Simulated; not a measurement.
# CH4FNOSi: a spread of methods and bases

Aim: run CH4FNOSi under a spread of inputs, and see what each costs and gives.

Computed with an electronic-structure code, Gaussian basis. Level: the settings change from run to run.

## 1. The relaxed structure

The structure was relaxed beforehand with PBE0-D4 in a triple-zeta def2 set.

9 atoms, charge 0, spin multiplicity 1.

Atoms are counted from 1 here; the program's logs count them from 0.

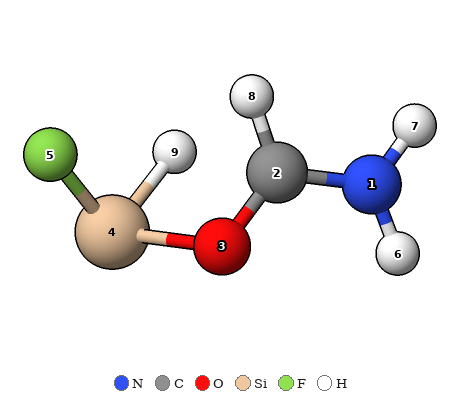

The geometry (nitrogen blue, carbon grey, oxygen red, silicon light orange, fluorine green, hydrogen white); atoms are numbered from 1 in the order of the file.

## 2. wB97X-V/aug-pcseg-2

Options: a point charge of 0.50 e beside it.

in.yaml

```yaml
crystal:
  periodic: [false, false, false]
  atoms:
    - {symbol: N, position_ang: [0.261072, 0.594996, 1.465008]}
    - {symbol: C, position_ang: [-0.182192, -0.155210, 0.465318]}
    - {symbol: O, position_ang: [0.540905, -1.057853, -0.045436]}
    - {symbol: Si, position_ang: [0.597909, -0.640236, -1.890413]}
    - {symbol: F, position_ang: [-0.823273, -1.365454, -2.267465]}
    - {symbol: H, position_ang: [1.226571, 0.523349, 1.742566]}
    - {symbol: H, position_ang: [-0.305211, 1.330566, 1.848159]}
    - {symbol: H, position_ang: [-1.229267, -0.035998, 0.186992]}
    - {symbol: H, position_ang: [0.001886, 0.759438, -1.521727]}
basis:
  gaussian: {orbitals: aug-pcseg-2, point_charges: [{charge: 0.50, position_ang: [5.465, 0.742, -0.278]}]}
hamiltonian: {xc: {name: wB97X-V}}
output: {forces: true}
```

Command:

```sh
dft run in.yaml --threads 2 --pin off --events-out ev --progress --plain --max-ram 4352MiB
```

Log (excerpt; [...] marks lines left out):

```text
Functional definition: wB97X-V
  name "wB97X-V"
  cite "Mardirossian & Head-Gordon, Phys. Chem. Chem. Phys. 16, 9904 (2014) doi:10.1039/C3CP54374A"
  cite "Becke, J. Chem. Phys. 107, 8554 (1997) doi:10.1063/1.475007"
  cite "Vydrov & Van Voorhis, J. Chem. Phys. 133, 244103 (2010) doi:10.1063/1.3521275"
[...]
      + integral(e_c_pw_opposite_spin*poly(b97_u_opposite, cos0, cos1)) + vv10(b, c)
1363 factors; their error is unknown
586 factors; integrals over basis functions are off by at most 2.9e-5 eV
[...]
mean field -15234.17562632 eV, -559.8456281722 hartree, gradient 5.5e-5 eV, S^2 0.000000; 0 other end points of the search recorded, 0 dependent functions left out
[...]
reference -15234.17562316 eV, -559.8456280560 hartree; 24, 24 occupied and 302, 302 virtual orbitals, 1363 factors
Total energy: -15234.17562316 eV, -559.8456280560 hartree
Atom 0 at     0.261072     0.594996     1.465008 Å, force     0.046049     0.049147    -0.054182 eV/Å
Atom 1 at    -0.182192    -0.155210     0.465318 Å, force    -0.098043    -0.149837     0.203773 eV/Å
Atom 2 at     0.540905    -1.057853    -0.045436 Å, force    -0.008146     0.098815     0.167908 eV/Å
Atom 3 at     0.597909    -0.640236    -1.890413 Å, force     0.093485     0.078925    -0.280920 eV/Å
Atom 4 at    -0.823273    -1.365454    -2.267465 Å, force     0.041080     0.018171     0.032523 eV/Å
Atom 5 at     1.226571     0.523349     1.742566 Å, force    -0.036997    -0.035954     0.049692 eV/Å
Atom 6 at    -0.305211     1.330566     1.848159 Å, force    -0.058726     0.022854     0.051324 eV/Å
Atom 7 at    -1.229267    -0.035998     0.186992 Å, force     0.012659     0.017751    -0.043335 eV/Å
Atom 8 at     0.001886     0.759438    -1.521727 Å, force     0.021758    -0.061689    -0.055230 eV/Å
Dipole moment:    -0.288863     0.709041     1.291751 e Å
```

Wall time 32 s (2 threads of Arm Neoverse V1, shared host); peak memory 1.5 GiB.

Largest force 0.306 eV/Å, dipole 7.21 D.

## 3. RPBE/def2-mTZVP

Options: finite nuclei.

Edit in.yaml of step 2 so:

```diff
@@ -13,4 +13,4 @@
 basis:
-  gaussian: {orbitals: aug-pcseg-2, point_charges: [{charge: 0.50, position_ang: [5.465, 0.742, -0.278]}]}
-hamiltonian: {xc: {name: wB97X-V}}
+  gaussian: {orbitals: def2-mTZVP, nuclear_model: gaussian}
+hamiltonian: {xc: {name: RPBE}}
 output: {forces: true}
```

Same command.

Log (excerpt; [...] marks lines left out):

```text
Functional definition: RPBE
  name "RPBE"
  cite "Hammer, Hansen & Nørskov, Phys. Rev. B 59, 7413 (1999) doi:10.1103/PhysRevB.59.7413"
  cite "Perdew, Burke & Ernzerhof, Phys. Rev. Lett. 77, 3865 (1996) doi:10.1103/PhysRevLett.77.3865"
[...]
1007 factors; their error is unknown
[...]
mean field -15235.95531645 eV, -559.9110305781 hartree, gradient 4.6e-5 eV, S^2 0.000000; 0 other end points of the search recorded, 0 dependent functions left out
[...]
reference -15235.95535324 eV, -559.9110319302 hartree; 24, 24 occupied and 91, 91 virtual orbitals, 1007 factors
Total energy: -15235.95535324 eV, -559.9110319302 hartree
Atom 0 at     0.261072     0.594996     1.465008 Å, force     0.116001     0.263811     0.564746 eV/Å
Atom 1 at    -0.182192    -0.155210     0.465318 Å, force    -0.964459     0.455828    -0.078711 eV/Å
Atom 2 at     0.540905    -1.057853    -0.045436 Å, force     0.936835    -1.257018    -0.230496 eV/Å
Atom 3 at     0.597909    -0.640236    -1.890413 Å, force     0.870815     0.359207    -0.249818 eV/Å
Atom 4 at    -0.823273    -1.365454    -2.267465 Å, force    -0.876763    -0.516718    -0.378466 eV/Å
Atom 5 at     1.226571     0.523349     1.742566 Å, force     0.466877     0.023649     0.177856 eV/Å
Atom 6 at    -0.305211     1.330566     1.848159 Å, force    -0.240254     0.416822     0.235113 eV/Å
Atom 7 at    -1.229267    -0.035998     0.186992 Å, force    -0.307624     0.037649     0.008952 eV/Å
Atom 8 at     0.001886     0.759438    -1.521727 Å, force    -0.001427     0.216770    -0.049177 eV/Å
Dipole moment:    -0.060194     0.678356     1.132855 e Å
```

Wall time 1.9 s (2 threads of Arm Neoverse V1, shared host).

Largest force 1.585 eV/Å, dipole 6.35 D.

## 4. LC-wPBE/cc-pVTZ-DK

This run has a point charge of 0.50 e beside it.

Edit in.yaml of step 3 so:

```diff
@@ -13,4 +13,4 @@
 basis:
-  gaussian: {orbitals: def2-mTZVP, nuclear_model: gaussian}
-hamiltonian: {xc: {name: RPBE}}
+  gaussian: {orbitals: cc-pVTZ-DK, point_charges: [{charge: 0.50, position_ang: [4.374, 0.840, 0.713]}]}
+hamiltonian: {xc: {name: LC-wPBE}}
 output: {forces: true}
```

Launched as before.

Log (excerpt; [...] marks lines left out):

```text
Functional definition: LC-wPBE
  name "LC-wPBE"
  cite "Vydrov & Scuseria, J. Chem. Phys. 125, 234109 (2006) doi:10.1063/1.2409292"
  cite "Heyd & Scuseria, J. Chem. Phys. 120, 7274 (2004) doi:10.1063/1.1668634"
  cite "Ernzerhof & Perdew, J. Chem. Phys. 109, 3313 (1998) doi:10.1063/1.476928"
  cite "Perdew, Burke & Ernzerhof, Phys. Rev. Lett. 77, 3865 (1996) doi:10.1103/PhysRevLett.77.3865"
  parent pbe
[...]
1165 factors; their error is unknown
356 factors; integrals over basis functions are off by at most 2.2e-5 eV
[...]
mean field -15251.98784394 eV, -560.5002150962 hartree, gradient 5.4e-5 eV, S^2 0.000000; 0 other end points of the search recorded, 0 dependent functions left out
[...]
reference -15251.98784395 eV, -560.5002150964 hartree; 24, 24 occupied and 186, 186 virtual orbitals, 1165 factors
Total energy: -15251.98784395 eV, -560.5002150964 hartree
Relativity: scalar
Atom 0 at     0.261072     0.594996     1.465008 Å, force     0.023765    -0.004467    -0.173703 eV/Å
Atom 1 at    -0.182192    -0.155210     0.465318 Å, force     0.161707    -0.296110     0.068856 eV/Å
Atom 2 at     0.540905    -1.057853    -0.045436 Å, force    -0.189321     0.347738     0.514436 eV/Å
Atom 3 at     0.597909    -0.640236    -1.890413 Å, force     0.204907     0.149420    -0.353575 eV/Å
Atom 4 at    -0.823273    -1.365454    -2.267465 Å, force    -0.090663    -0.034605     0.014526 eV/Å
Atom 5 at     1.226571     0.523349     1.742566 Å, force    -0.195142    -0.068246     0.042135 eV/Å
Atom 6 at    -0.305211     1.330566     1.848159 Å, force    -0.038859    -0.011490     0.039577 eV/Å
Atom 7 at    -1.229267    -0.035998     0.186992 Å, force     0.053713     0.005260    -0.045551 eV/Å
Atom 8 at     0.001886     0.759438    -1.521727 Å, force     0.003238    -0.044670     0.011033 eV/Å
Dipole moment:    -0.288661     0.678274     1.242024 e Å
```

Run time: 4.6 s. Hardware: 2 threads of Arm Neoverse V1, shared host; peak memory 0.33 GiB.

Largest force 0.649 eV/Å, dipole 6.94 D.

## 5. CAM-B3LYP/def2-SVPD

This run has charge -1, multiplicity 2, restricted open-shell orbitals, D4 dispersion.

Edit in.yaml of step 4 so:

```diff
@@ -13,4 +13,6 @@
 basis:
-  gaussian: {orbitals: cc-pVTZ-DK, point_charges: [{charge: 0.50, position_ang: [4.374, 0.840, 0.713]}]}
-hamiltonian: {xc: {name: LC-wPBE}}
+  gaussian: {orbitals: def2-SVPD}
+total_charge: -1
+magnetization: {spin_polarized: false, initial_magnetization: 1}
+hamiltonian: {xc: {name: CAM-B3LYP}, dispersion: d4}
 output: {forces: true}
```

Same command.

Log (excerpt; [...] marks lines left out):

```text
Functional definition: CAM-B3LYP
  name "CAM-B3LYP"
  cite "Yanai, Tew & Handy, Chem. Phys. Lett. 393, 51 (2004) doi:10.1016/j.cplett.2004.06.011"
  cite "Iikura, Tsuneda, Yanai & Hirao, J. Chem. Phys. 115, 3540 (2001) doi:10.1063/1.1383587"
  cite "Becke, Phys. Rev. A 38, 3098 (1988) doi:10.1103/PhysRevA.38.3098"
  cite "Lee, Yang & Parr, Phys. Rev. B 37, 785 (1988) doi:10.1103/PhysRevB.37.785"
  cite "Vosko, Wilk & Nusair, Can. J. Phys. 58, 1200 (1980) doi:10.1139/p80-159"
[...]
  # Exact exchange under (alpha + beta erf(omega r))/r, Becke's under what is left of 1/r.
[...]
1207 factors; their error is unknown
499 factors; integrals over basis functions are off by at most 2.4e-5 eV
[...]
mean field -15224.01184170 eV, -559.4721159767 hartree, gradient 3.1e-5 eV, S^2 0.750000; 4 other end points of the search recorded, 0 dependent functions left out
[...]
Total energy: -15224.18678122 eV, -559.4785448855 hartree
Atom 0 at     0.261072     0.594996     1.465008 Å, force     1.503617     1.798654     3.043581 eV/Å
Atom 1 at    -0.182192    -0.155210     0.465318 Å, force    -4.584333     0.323511    -0.028619 eV/Å
Atom 2 at     0.540905    -1.057853    -0.045436 Å, force     2.591330    -2.006332    -2.956856 eV/Å
Atom 3 at     0.597909    -0.640236    -1.890413 Å, force     2.050681     0.383170     0.905934 eV/Å
Atom 4 at    -0.823273    -1.365454    -2.267465 Å, force    -1.794820    -0.773361    -0.479328 eV/Å
Atom 5 at     1.226571     0.523349     1.742566 Å, force     0.033405     0.199644    -0.009899 eV/Å
Atom 6 at    -0.305211     1.330566     1.848159 Å, force     0.137405     0.138524    -0.000481 eV/Å
Atom 7 at    -1.229267    -0.035998     0.186992 Å, force    -0.193121    -0.008645     0.074836 eV/Å
Atom 8 at     0.001886     0.759438    -1.521727 Å, force     0.255835    -0.055166    -0.549169 eV/Å
Dipole moment:    -0.238955     0.490897     0.808665 e Å
```

Run time: 10 s. Hardware: 2 threads of Arm Neoverse V1, shared host; peak memory 0.58 GiB.

Largest force 4.596 eV/Å.

## 6. LC-wPBE/cc-pVTZ-DK

Set apart from the defaults: atoms shaken by 0.08 Å, density fitting with cc-pVTZ-jkfit.

in.yaml

```yaml
crystal:
  periodic: [false, false, false]
  atoms:
    - {symbol: N, position_ang: [0.203614, 0.505973, 1.461305]}
    - {symbol: C, position_ang: [-0.228351, -0.112755, 0.431861]}
    - {symbol: O, position_ang: [0.534971, -1.054562, -0.065944]}
    - {symbol: Si, position_ang: [0.583126, -0.639767, -1.810972]}
    - {symbol: F, position_ang: [-0.751490, -1.359525, -2.274607]}
    - {symbol: H, position_ang: [1.232906, 0.416496, 1.784266]}
    - {symbol: H, position_ang: [-0.435706, 1.396057, 1.610400]}
    - {symbol: H, position_ang: [-1.235337, -0.152115, 0.248932]}
    - {symbol: H, position_ang: [-0.041151, 0.819635, -1.565028]}
basis:
  gaussian: {orbitals: cc-pVTZ-DK, fitting: {mean_field: cc-pVTZ-jkfit}}
hamiltonian: {xc: {name: LC-wPBE}}
```

Same command.

Log (excerpt; [...] marks lines left out):

```text
Functional definition: LC-wPBE
  name "LC-wPBE"
  cite "Vydrov & Scuseria, J. Chem. Phys. 125, 234109 (2006) doi:10.1063/1.2409292"
  cite "Heyd & Scuseria, J. Chem. Phys. 120, 7274 (2004) doi:10.1063/1.1668634"
  cite "Ernzerhof & Perdew, J. Chem. Phys. 109, 3313 (1998) doi:10.1063/1.476928"
  cite "Perdew, Burke & Ernzerhof, Phys. Rev. Lett. 77, 3865 (1996) doi:10.1103/PhysRevLett.77.3865"
  parent pbe
[...]
557 factors; integrals over basis functions are off by at most 8.4e-1 eV
557 factors; integrals over basis functions are off by at most 6.7e-6 eV
[...]
mean field -15251.15073530 eV, -560.4694519209 hartree, gradient 8.1e-5 eV, S^2 0.000000; 0 other end points of the search recorded, 0 dependent functions left out
reference -15251.15073530 eV, -560.4694519211 hartree; 24, 24 occupied and 186, 186 virtual orbitals, 557 factors
Total energy: -15251.15073530 eV, -560.4694519211 hartree
Relativity: scalar
```

Wall time 3.3 s (2 threads of Arm Neoverse V1, shared host); peak memory 0.41 GiB.

## 7. rPW86-PBE/6-31G*

Set apart from the defaults: charge +1, multiplicity 2, D3(BJ) with three-body dispersion, the search for lower states set to off.

in.yaml

```yaml
crystal:
  periodic: [false, false, false]
  atoms:
    - {symbol: N, position_ang: [0.261072, 0.594996, 1.465008]}
    - {symbol: C, position_ang: [-0.182192, -0.155210, 0.465318]}
    - {symbol: O, position_ang: [0.540905, -1.057853, -0.045436]}
    - {symbol: Si, position_ang: [0.597909, -0.640236, -1.890413]}
    - {symbol: F, position_ang: [-0.823273, -1.365454, -2.267465]}
    - {symbol: H, position_ang: [1.226571, 0.523349, 1.742566]}
    - {symbol: H, position_ang: [-0.305211, 1.330566, 1.848159]}
    - {symbol: H, position_ang: [-1.229267, -0.035998, 0.186992]}
    - {symbol: H, position_ang: [0.001886, 0.759438, -1.521727]}
basis:
  gaussian: {orbitals: "6-31G*"}
total_charge: 1
magnetization: {spin_polarized: true, initial_magnetization: 1}
hamiltonian: {xc: {name: rPW86-PBE}, dispersion: d3bjatm}
scf: {lower_state_search: off}
```

Launched as before.

Log (excerpt; [...] marks lines left out):

```text
Functional definition: rPW86-PBE
  name "rPW86-PBE"
  cite "Murray, Lee & Langreth, J. Chem. Theory Comput. 5, 2754 (2009) doi:10.1021/ct900365q"
  cite "Perdew, Burke & Ernzerhof, Phys. Rev. Lett. 77, 3865 (1996) doi:10.1103/PhysRevLett.77.3865"
  parent pbe
[...]
988 factors; their error is unknown
[...]
mean field -15247.55280282 eV, -560.3372303410 hartree, gradient 6.2e-6 eV, S^2 0.752920; 0 other end points of the search recorded, 0 dependent functions left out
reference -15247.55288968 eV, -560.3372335330 hartree; 24, 23 occupied and 63, 64 virtual orbitals, 988 factors
Total energy: -15247.73068343 eV, -560.3437673330 hartree
Checks for a lower state left out: stability, starts, cluster_reference, orbital_swaps, neighbouring_geometries, increment
```

Wall time 3.6 s (2 threads of Arm Neoverse V1, shared host).

⟨S²⟩ 0.753.

## 8. PBEsol/cc-pVTZ-DK

This run has charge +1, multiplicity 2, D3(BJ) dispersion.

Edit in.yaml of step 7 so:

```diff
@@ -13,6 +13,6 @@
 basis:
-  gaussian: {orbitals: "6-31G*"}
+  gaussian: {orbitals: cc-pVTZ-DK}
 total_charge: 1
 magnetization: {spin_polarized: true, initial_magnetization: 1}
-hamiltonian: {xc: {name: rPW86-PBE}, dispersion: d3bjatm}
-scf: {lower_state_search: off}
+hamiltonian: {xc: {name: PBEsol}, dispersion: d3bj}
+output: {forces: true}
```

Same command.

Log (excerpt; [...] marks lines left out):

```text
Functional definition: PBEsol
  name "PBEsol"
  cite "Perdew et al., Phys. Rev. Lett. 100, 136406 (2008) doi:10.1103/PhysRevLett.100.136406"
  cite "Perdew, Burke & Ernzerhof, Phys. Rev. Lett. 77, 3865 (1996) doi:10.1103/PhysRevLett.77.3865"
  parent pbesol
[...]
1165 factors; their error is unknown
[...]
mean field -15200.28380482 eV, -558.6001267047 hartree, gradient 2.1e-5 eV, S^2 0.753100; 0 other end points of the search recorded, 0 dependent functions left out
[...]
reference -15200.28384157 eV, -558.6001280552 hartree; 24, 23 occupied and 186, 187 virtual orbitals, 1165 factors
Total energy: -15200.35143898 eV, -558.6026122141 hartree
Relativity: scalar
Atom 0 at     0.261072     0.594996     1.465008 Å, force    -0.477274    -0.849180    -1.360261 eV/Å
Atom 1 at    -0.182192    -0.155210     0.465318 Å, force    -0.103674     0.923750     2.032722 eV/Å
Atom 2 at     0.540905    -1.057853    -0.045436 Å, force     1.254911    -0.453751    -1.692822 eV/Å
Atom 3 at     0.597909    -0.640236    -1.890413 Å, force    -2.477261    -0.342622     1.520789 eV/Å
Atom 4 at    -0.823273    -1.365454    -2.267465 Å, force     1.282974     0.189150    -0.241504 eV/Å
Atom 5 at     1.226571     0.523349     1.742566 Å, force     0.674974    -0.085652     0.333133 eV/Å
Atom 6 at    -0.305211     1.330566     1.848159 Å, force    -0.490868     0.443209     0.418377 eV/Å
Atom 7 at    -1.229267    -0.035998     0.186992 Å, force    -0.442648     0.176782    -0.182324 eV/Å
Atom 8 at     0.001886     0.759438    -1.521727 Å, force     0.778865    -0.001686    -0.828110 eV/Å
Dipole moment:     0.317498     0.812925     0.620312 e Å
```

Wall time 6 s (2 threads of Arm Neoverse V1, shared host); peak memory 0.29 GiB.

Largest force 2.927 eV/Å, ⟨S²⟩ 0.753.

## 9. RPBE/x2c-TZVPPall

This run has multiplicity 3, D3(BJ) with three-body dispersion, high accuracy.

Edit in.yaml of step 8 so:

```diff
@@ -13,6 +13,5 @@
 basis:
-  gaussian: {orbitals: cc-pVTZ-DK}
-total_charge: 1
-magnetization: {spin_polarized: true, initial_magnetization: 1}
-hamiltonian: {xc: {name: PBEsol}, dispersion: d3bj}
-output: {forces: true}
+  gaussian: {orbitals: x2c-TZVPPall}
+magnetization: {spin_polarized: true, initial_magnetization: 2}
+hamiltonian: {xc: {name: RPBE}, dispersion: d3bjatm}
+accuracy: high
```

Launched as before.

Log (excerpt; [...] marks lines left out):

```text
Functional definition: RPBE
  name "RPBE"
  cite "Hammer, Hansen & Nørskov, Phys. Rev. B 59, 7413 (1999) doi:10.1103/PhysRevB.59.7413"
  cite "Perdew, Burke & Ernzerhof, Phys. Rev. Lett. 77, 3865 (1996) doi:10.1103/PhysRevLett.77.3865"
[...]
3904 factors; integrals over basis functions are off by at most 1.0e-8 eV
[...]
mean field -15255.66232195 eV, -560.6352496722 hartree, gradient 8.4e-8 eV, S^2 2.006566; 5 other end points of the search recorded, 0 dependent functions left out
reference -15255.66232590 eV, -560.6352498176 hartree; 25, 23 occupied and 197, 199 virtual orbitals, 3904 factors
Total energy: -15256.63754186 eV, -560.6710883431 hartree
Relativity: scalar
```

It took 28 s on 2 threads of Arm Neoverse V1, shared host; peak memory 1.4 GiB.

⟨S²⟩ 2.007.

## 10. The runs in one table

| level | charge | multiplicity | geometry | functions | energy (eV) | time |
| --- | --- | --- | --- | --- | --- | --- |
| wB97X-V/aug-pcseg-2 | 0 | 1 | relaxed, point charge | 326 | -15234.176 | 32 s |
| RPBE/def2-mTZVP | 0 | 1 | relaxed | 115 | -15235.955 | 1.9 s |
| LC-wPBE/cc-pVTZ-DK | 0 | 1 | relaxed, point charge | 210 | -15251.988 | 4.6 s |
| CAM-B3LYP/def2-SVPD | -1 | 2 | relaxed | 142 | -15224.187 | 10 s |
| LC-wPBE/cc-pVTZ-DK | 0 | 1 | shaken | 210 | -15251.151 | 3.3 s |
| rPW86-PBE/6-31G* | 1 | 2 | relaxed | 87 | -15247.731 | 3.6 s |
| PBEsol/cc-pVTZ-DK | 1 | 2 | relaxed | 210 | -15200.351 | 6 s |
| RPBE/x2c-TZVPPall | 0 | 3 | relaxed | 222 | -15256.638 | 28 s |

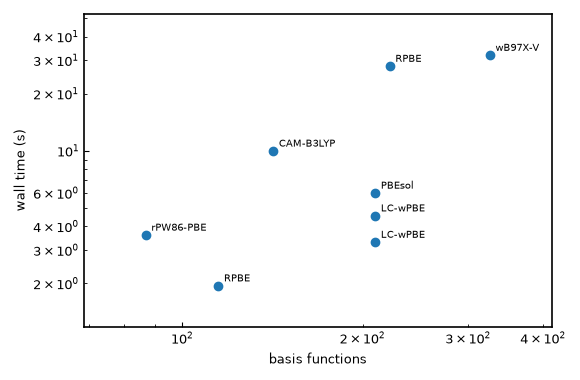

Wall time against the number of basis functions (shared host).

## 11. Outcome

```
quantity                      value
    runs                          8
quickest     RPBE/def2-mTZVP, 1.9 s
 slowest  wB97X-V/aug-pcseg-2, 32 s
```

The runs differ in state or geometry as well as level, so their energies can't be set against each other. Run time spans a factor of 16, from RPBE/def2-mTZVP to wB97X-V/aug-pcseg-2. The jobs differ in tasks and options as well as level. At the PBE0-D4/def2-TZVP geometry and in the same state, runs without warnings or point charges leave forces up to 1.58 eV/Å (RPBE/def2-mTZVP).
